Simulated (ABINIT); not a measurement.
# TaTiCN: band-structure run (part 1 of 3)

TaTiCN (R3m, 4 atoms in the cell), computed with Kohn-Sham DFT of a periodic cell, r2SCAN, JTH PAW PBE v2.0, no spin polarisation (ABINIT 10.8.3).

The structure derives from a Materials Project entry.

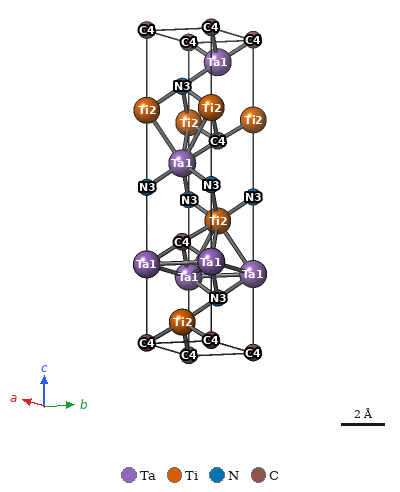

*The input geometry (ball-and-stick view of the cell 3 times as large as that of the calculation, set on its symmetry axes, seen at an oblique angle; atoms are numbered from 1 in the order of the input). An atom can appear more than once, as a periodic image.*

## Input
```
# Datasets: ground state, then fixed potential
ndtset 2

# Pseudopotentials
pp_dirpath "./"
pseudos "Ta.GGA_PBE-JTH.xml, Ti.GGA_PBE-JTH.xml, N.GGA_PBE-JTH.xml, C.GGA_PBE-JTH.xml"

# Structure
acell 3*1.0
rprim
     2.9226223234     1.6873767851     9.6088159765
    -2.9226223234     1.6873767851     9.6088159765
     0.0000000000    -3.3747535703     9.6088159765
ntypat 4
znucl 73 22 7 6
natom 4
typat 1 2 3 4
xred
     0.7469410000     0.7469410000     0.7469410000
     0.2543920000     0.2543920000     0.2543920000
     0.5007100000     0.5007100000     0.5007100000
     0.9979560000     0.9979560000     0.9979560000

# Plane-wave basis
ecut 31.0
pawecutdg 53.0

# Exchange and correlation
ixc -497498
usekden 1
pawxcdev 0

# Bands and occupations
occopt 3
tsmear 0.00183747

# SCF cycle
nstep 100

# Output
iomode 3
prtwf 0
prteig 0
prtebands 0
prtden1 1
prtkden1 1
prtvha1 1
prtvclmb1 1
prtpot1 1

# Dataset 1
kptopt1 1
ngkpt1 10 10 10
nshiftk1 1
shiftk1 0.0 0.0 0.0
nband1 21
tolvrs1 1.0e-7

# Dataset 2: bands along G-L-B1
iscf2 -2
getden2 1
getkden2 1
nband2 27
nbdbuf2 4
tolwfr2 1.0e-11
kptopt2 -2
ndivsm2 8
prteig2 1
kptbounds2
     0.0000000000     0.0000000000     0.0000000000
     0.5000000000     0.0000000000     0.0000000000
     0.5000000000     0.1872252473    -0.1872252473
```

Run as:
```bash
mpirun --bind-to none -np 4 abinit run.abi > log 2>&1
```

## The program's output
```
.Version 10.8.3 of ABINIT
 DATASET    1 : space group R3 m (#160); Bravais hR (rhombohedral)
================================================================================
 Values of the parameters that define the memory need for DATASET  1.
     intxc =       0    ionmov =       0      iscf =      17    lmnmax =      18
     lnmax =       6     mgfft =      54  mpssoang =       3    mqgrid =    3001
     natom =       4  nloc_mem =       2    nspden =       1   nspinor =       1
    nsppol =       1      nsym =       6    n1xccc =       1    ntypat =       4
    occopt =       3   xclevel =       2
       mpw =        2379          nfft =      157464          nkpt =         116
Pmy_natom=         1
 PAW method is used; the additional fine FFT grid is defined by:
   mgfftf=        72    nfftf =    373248
================================================================================
================================================================================

 DATASET    2 : space group R3 m (#160); Bravais hR (rhombohedral)
================================================================================
 Values of the parameters that define the memory need for DATASET  2.
     intxc =       0    ionmov =       0      iscf =      -2    lmnmax =      18
     lnmax =       6     mgfft =      54  mpssoang =       3    mqgrid =    3001
     natom =       4  nloc_mem =       2    nspden =       1   nspinor =       1
    nsppol =       1      nsym =       6    n1xccc =       1    ntypat =       4
    occopt =       3   xclevel =       2
       mpw =        2383          nfft =      157464          nkpt =          22
Pmy_natom=         1
 PAW method is used; the additional fine FFT grid is defined by:
   mgfftf=        72    nfftf =    373248
================================================================================
================================================================================

--------------------------------------------------------------------------------
------------- Echo of variables that govern the present computation ------------
--------------------------------------------------------------------------------
 -outvars: echo values of preprocessed input variables --------
            acell      1.0000000000E+00  1.0000000000E+00  1.0000000000E+00 Bohr
              amu      1.80947900E+02  4.78800000E+01  1.40067400E+01
                       1.20110000E+01
             ecut      3.10000000E+01 Hartree
           getden1          0
           getden2          1
          getkden1          0
          getkden2          1
             iscf1         17
             iscf2         -2
                       outvar_i_n : Printing only first  50 k-points.
              ixc     -497498
           jdtset        1    2
                       outvar_i_n : Printing only first  50 k-points.
           kptopt1          1
           kptopt2         -2
         kptrlatt       10    0    0      0   10    0      0    0   10
          kptrlen1     5.84524465E+01
          kptrlen2     3.00000000E+01
            natom           4
            nband1         21
            nband2         27
           nbdbuf1          0
           nbdbuf2          4
           ndtset           2
           ndivsm1          0
           ndivsm2          8
            ngfft          54      54      54
          ngfftdg          72      72      72
             nkpt1        116
             nkpt2         22
            nstep         100
             nsym           6
           ntypat           4
                       prtocc : prtvol=0, do not print more k-points.
           occopt           3
        pawecutdg      5.30000000E+01 Hartree
         pawxcdev           0
        prtebands           0
           prteig1          0
           prteig2          1
          prtkden           1
           prtpot1          1
           prtpot2          0
         prtvclmb1          1
         prtvclmb2          0
           prtvha1          1
           prtvha2          0
            prtwf           0
            rprim      2.9226223234E+00  1.6873767851E+00  9.6088159765E+00
                      -2.9226223234E+00  1.6873767851E+00  9.6088159765E+00
                       0.0000000000E+00 -3.3747535703E+00  9.6088159765E+00
           shiftk1     0.00000000E+00  0.00000000E+00  0.00000000E+00
           shiftk2     5.00000000E-01  5.00000000E-01  5.00000000E-01
          spgroup         160
           tolvrs1     1.00000000E-07
           tolvrs2     0.00000000E+00
           tolwfr1     0.00000000E+00
           tolwfr2     1.00000000E-11
           tsmear      1.83747000E-03 Hartree
            typat      1  2  3  4
          usekden           1
           useylm           1
                       outvars : Printing only first  50 k-points.
           xangst     -1.6074928809E-17 -3.9526547572E-11  1.1394061577E+01
                       6.2321248659E-17 -1.3461812494E-11  3.8805717089E+00
                      -3.1797534832E-17 -2.6496552116E-11  7.6379802051E+00
                       8.6519402406E-17 -5.2809722920E-11  1.5223119517E+01
            xcart     -3.0377212942E-17 -7.4694349613E-11  2.1531655843E+01
                       1.1777009179E-16 -2.5439138772E-11  7.3332177417E+00
                      -6.0088632312E-17 -5.0071226781E-11  1.4433690743E+01
                       1.6349797513E-16 -9.9795913103E-11  2.8767526670E+01
             xred      7.4694100000E-01  7.4694100000E-01  7.4694100000E-01
                       2.5439200000E-01  2.5439200000E-01  2.5439200000E-01
                       5.0071000000E-01  5.0071000000E-01  5.0071000000E-01
                       9.9795600000E-01  9.9795600000E-01  9.9795600000E-01
            znucl       73.00000   22.00000    7.00000    6.00000

================================================================================

 chkinp: Checking input parameters for consistency, jdtset=   1.

 chkinp: Checking input parameters for consistency, jdtset=   2.

================================================================================
== DATASET  1 ==================================================================

--- !DatasetInfo
iteration_state: {dtset: 1, }
dimensions: {natom: 4, nkpt: 116, mband: 21, nsppol: 1, nspinor: 1, nspden: 1, mpw: 2379, }
cutoff_energies: {ecut:  31.0, pawecutdg:  53.0, }
electrons: {nelect:   3.40000000E+01, charge:   0.00000000E+00, occopt:   3.00000000E+00, tsmear:   1.83747000E-03, }
meta: {optdriver: 0, ionmov: 0, optcell: 0, iscf: 17, paral_kgb: 0, }
...

 Real(R)+Recip(G) space primitive vectors, cartesian coordinates (Bohr,Bohr^-1):
 R(1)=  2.9226223  1.6873768  9.6088160  G(1)=  0.1710792  0.0987726  0.0346904
 R(2)= -2.9226223  1.6873768  9.6088160  G(2)= -0.1710792  0.0987726  0.0346904
 R(3)=  0.0000000 -3.3747536  9.6088160  G(3)=  0.0000000 -0.1975453  0.0346904
 Unit cell volume ucvol=  2.8431901E+02 bohr^3
 Angles (23,13,12)=  3.33539532E+01  3.33539532E+01  3.33539532E+01 degrees

 Coarse grid specifications (used for wave-functions):

 getcut: wavevector=  0.0000  0.0000  0.0000  ngfft=  54  54  54
         ecut(hartree)=     31.000   => boxcut(ratio)=   2.11685

 Fine grid specifications (used for densities):

 getcut: wavevector=  0.0000  0.0000  0.0000  ngfft=  72  72  72
         ecut(hartree)=     53.000   => boxcut(ratio)=   2.15728

--- Pseudopotential description ------------------------------------------------
- pspini: atom type   1  psp file is ./Ta.GGA_PBE-JTH.xml
 Pseudopotential format is: paw10
 basis_size (lnmax)=  6 (lmn_size= 18), orbitals=   0   0   1   1   2   2
 Spheres core radius: rc_sph= 2.41973345
 Shapefunction is SIN type: shapef(r)=[sin(pi*r/rshp)/(pi*r/rshp)]**2
 Radius for shape functions =  2.11065461
 Compensation charge density is not taken into account in XC energy/potential

- pspini: atom type   2  psp file is ./Ti.GGA_PBE-JTH.xml
 Pseudopotential format is: paw10
 basis_size (lnmax)=  6 (lmn_size= 18), orbitals=   0   0   1   1   2   2
 Spheres core radius: rc_sph= 2.30802695
 Shapefunction is BESSEL type: shapef(r,l)=aa(1,l)*jl(q(1,l)*r)+aa(2,l)*jl(q(2,l)*r)
 Radius for shape functions =  2.01037111
 Compensation charge density is not taken into account in XC energy/potential

- pspini: atom type   3  psp file is ./N.GGA_PBE-JTH.xml
 Pseudopotential format is: paw10
 basis_size (lnmax)=  4 (lmn_size=  8), orbitals=   0   0   1   1
 Spheres core radius: rc_sph= 1.20497474
 Shapefunction is SIN type: shapef(r)=[sin(pi*r/rshp)/(pi*r/rshp)]**2
 Radius for shape functions =  1.00243812
 Compensation charge density is not taken into account in XC energy/potential

- pspini: atom type   4  psp file is ./C.GGA_PBE-JTH.xml
 Pseudopotential format is: paw10
 basis_size (lnmax)=  4 (lmn_size=  8), orbitals=   0   0   1   1
 Spheres core radius: rc_sph= 1.50736703
 Shapefunction is SIN type: shapef(r)=[sin(pi*r/rshp)/(pi*r/rshp)]**2
 Radius for shape functions =  1.30052589
 Compensation charge density is not taken into account in XC energy/potential

   3.73565575E+03                                ecore*ucvol(ha*bohr**3)
--------------------------------------------------------------------------------

================================================================================

--- !BeginCycle
iteration_state: {dtset: 1, }
solver: {iscf: 17, nstep: 100, nline: 4, wfoptalg: 10, }
tolerances: {tolvrs: 1.00E-07, }
...

     iter   Etot(hartree)      deltaE(h)  residm     nres2
 ETOT  1  -80.456142208857    -8.046E+01 1.073E+01 2.673E+02
 ETOT  2  -88.900655124054    -8.445E+00 4.975E-01 1.341E+03
 ETOT  3  -88.234661372265     6.660E-01 1.705E-01 5.454E+02
 ETOT  4  -87.984542184649     2.501E-01 2.136E-01 1.639E+02
 ETOT  5  -87.933035771933     5.151E-02 3.899E-02 7.064E+01
 ETOT  6  -87.892093153887     4.094E-02 7.670E-02 5.760E+00
 ETOT  7  -87.895552219424    -3.459E-03 1.868E-02 1.740E-01
 ETOT  8  -87.896866050781    -1.314E-03 1.287E-02 1.930E+00
 ETOT  9  -87.896112222542     7.538E-04 1.228E-02 2.780E-01
 ETOT 10  -87.896103015754     9.207E-06 7.516E-03 1.184E-01
 ETOT 11  -87.896060878543     4.214E-05 8.458E-03 1.833E-03
 ETOT 12  -87.896066327476    -5.449E-06 3.938E-03 2.001E-03
 ETOT 13  -87.896065795335     5.321E-07 4.815E-03 1.176E-04
 ETOT 14  -87.896065857675    -6.234E-08 4.169E-03 4.267E-05
 ETOT 15  -87.896065849966     7.708E-09 4.207E-03 2.756E-06
 ETOT 16  -87.896065855553    -5.587E-09 2.753E-03 1.379E-06
 ETOT 17  -87.896065855476     7.722E-11 1.982E-03 1.899E-07
 ETOT 18  -87.896065855634    -1.574E-10 2.467E-03 1.192E-08

 At SCF step   18       nres2   =  1.19E-08 < tolvrs=  1.00E-07 =>converged.

Result for kinetic energy density :

--------------------------------------------------------------------------------
 Total kinetic energy density [Ha/Bohr^3]
)     Maximum=    2.6591E+00  at reduced coord.    0.5000    0.5000    0.5000
)     Minimum=    8.2595E-03  at reduced coord.    0.8750    0.8750    0.8750
   Integrated=    2.3000E+01
--------------------------------------------------------------------------------

 Cartesian components of stress tensor (hartree/bohr^3)
  sigma(1 1)=  5.64793545E-05  sigma(3 2)=  1.60499416E-13
  sigma(2 2)=  5.64793557E-05  sigma(3 1)=  0.00000000E+00
  sigma(3 3)=  5.58746288E-05  sigma(2 1)=  0.00000000E+00

--- !ResultsGS
iteration_state: {dtset: 1, }
comment   : Summary of ground state results
lattice_vectors:
- [  2.9226223,   1.6873768,   9.6088160, ]
- [ -2.9226223,   1.6873768,   9.6088160, ]
- [  0.0000000,  -3.3747536,   9.6088160, ]
lattice_lengths: [  10.18422,   10.18422,   10.18422, ]
lattice_angles: [ 33.354,  33.354,  33.354, ] # degrees, (23, 13, 12)
lattice_volume:   2.8431901E+02
convergence: {deltae: -1.574E-10, res2:  1.192E-08, residm:  2.467E-03, diffor: null, }
etotal    :  -8.78960659E+01
entropy   :   0.00000000E+00
fermie    :   2.82964971E-01
cartesian_stress_tensor: # hartree/bohr^3
- [  5.64793545E-05,   0.00000000E+00,   0.00000000E+00, ]
- [  0.00000000E+00,   5.64793557E-05,   1.60499416E-13, ]
- [  0.00000000E+00,   1.60499416E-13,   5.58746288E-05, ]
pressure_GPa:  -1.6557E+00
xred      :
- [  7.4694E-01,   7.4694E-01,   7.4694E-01, Ta]
- [  2.5439E-01,   2.5439E-01,   2.5439E-01, Ti]
- [  5.0071E-01,   5.0071E-01,   5.0071E-01,  N]
- [  9.9796E-01,   9.9796E-01,   9.9796E-01,  C]
cartesian_forces: # hartree/bohr
- [ -4.81944679E-20,  -2.39088213E-19,   1.00748718E-04, ]
- [ -6.20422899E-21,  -1.88939509E-19,   2.94625300E-04, ]
- [ -6.86877524E-19,   1.15229512E-20,  -2.69964951E-03, ]
- [  7.41276221E-19,   4.16504770E-19,   2.30427549E-03, ]
force_length_stats: {min:   1.00748718E-04, max:   2.69964951E-03, mean:   1.34982476E-03, }
...

 Integrated electronic density in atomic spheres:
 ------------------------------------------------
 Atom  Sphere_radius  Integrated_density
    1        2.41973         10.69274305
    2        2.30803         10.28633355
    3        1.20497          2.55314313
    4        1.50737          2.51173338

================================================================================

 ----iterations are completed or convergence reached----

 Mean square residual over all n,k,spin=   85.270E-07; max=  24.666E-04
 reduced coordinates (array xred) for    4 atoms
       0.746941000000      0.746941000000      0.746941000000
       0.254392000000      0.254392000000      0.254392000000
       0.500710000000      0.500710000000      0.500710000000
       0.997956000000      0.997956000000      0.997956000000
 rms dE/dt=  1.7148E-02; max dE/dt=  2.6963E-02; dE/dt below (all hartree)
    1       0.000054923047      0.000054923047      0.000054923047
    2      -0.001808001351     -0.001808001351     -0.001808001351
    3       0.026963434294      0.026963434294      0.026963434294
    4      -0.021118360241     -0.021118360241     -0.021118360241

 cartesian coordinates (angstrom) at end:
    1     -0.00000000000000    -0.00000000003953    11.39406157734382
    2      0.00000000000000    -0.00000000001346     3.88057170885472
    3     -0.00000000000000    -0.00000000002650     7.63798020511905
    4      0.00000000000000    -0.00000000005281    15.22311951744480

 cartesian forces (hartree/bohr) at end:
    1     -0.00000000000000    -0.00000000000000     0.00010074871797
    2     -0.00000000000000    -0.00000000000000     0.00029462529983
    3     -0.00000000000000     0.00000000000000    -0.00269964951149
    4      0.00000000000000     0.00000000000000     0.00230427549370
 frms,max,avg= 1.0285405E-03 2.6996495E-03   0.000E+00  0.000E+00 -1.065E-04 h/b
```

The r2SCAN band structure behind this (4 atoms in its input) took 11 min of wall time on 4 MPI ranks of Arm Neoverse V2. The host was shared with other jobs.
